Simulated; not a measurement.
CaCl2

```xyz
6
Lattice="3.3054 -3.3054 0.0000 3.3054 3.3054 0.0000 0.0000 0.0000 6.6999" Properties=species:S:1:pos:R:3 pbc="T T T"
Ca    0.0000    0.0000    0.0000
Ca    3.3054    0.0000    3.3499
Cl    1.6527    1.6527    1.6750
Cl    1.6527   -1.6527    5.0249
Cl    1.6527   -1.6527    1.6750
Cl    1.6527    1.6527    5.0249
```

Space group I4/mmm; a structure from a database of computed crystals, not necessarily the ambient phase; changed on purpose from its base cell (mode 8 frozen in at +0.000 Å, equal normal strain along x and y -0.0133).

These are results of an electronic-structure code, DFT r2SCAN, scalar-relativistic, plane waves, PAW, not measurements.

In a PAW calculation such maps are meaningful between the atoms, not at the nuclei.

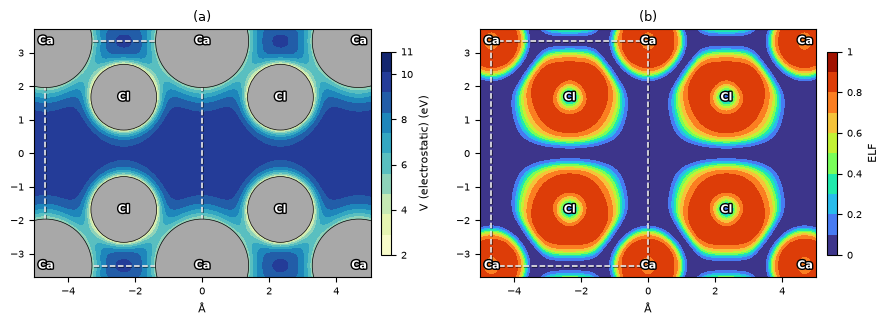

Figure 1. (a) electrostatic potential energy of an electron; (b) electron localisation function on the (010) plane of the conventional cell. Grey discs cover the atomic cores in the potential map.

What do the fields say about this system?

Answer. Atoms in the plane: Ca and Cl. Ca–Cl (2.88 Å): the ELF peaks at about 0.90 in the valence shell of Cl, 0.8 Å from its nucleus, and is about 0.20 at the midpoint: an ionic contact with no shared pair. The features right at Ca lie inside the PAW spheres, where the map follows smoothed inner orbitals and isn't to be read closely. Outside the cores the potential energy rises away from the atoms and is highest about 2.9 Å from the nearest atoms; its zero is arbitrary.

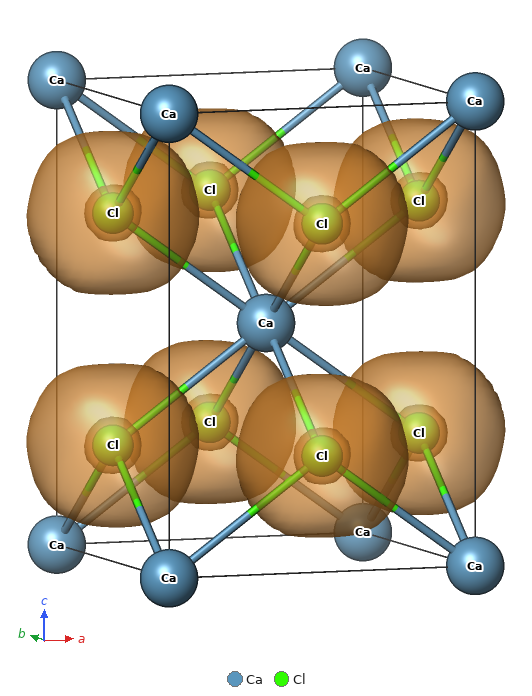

Figure 2. Isosurface of the ELF at 0.7 (orange), seen slightly off an axis. Core shells and regions of very low density are left out. Sticks mark near contacts.

Describe the localisation domains.

Answer. At this value the surface marks out four regions wrapped around Cl (the valence shell of each), counted in one cell of 6 atoms. Any copies at cell faces, edges or corners count once.

Does the calculation give a band gap?

Answer. It is gapped, with a Kohn–Sham gap of 5.3 eV on the k-point mesh, an upper bound to the gap of this method.

Timing: the r2SCAN single point behind this (3 atoms in its input) took 5.9 s on one thread of Arm Neoverse V2, with a peak memory of 0.52 GiB. Launch command: `dft run input.yaml --threads 1 --pin off --max-ram 2048MiB --backend cpu --events-out ev --progress --plain --runs-dir out`. The host was shared, so the time is rough. The program was a development build.
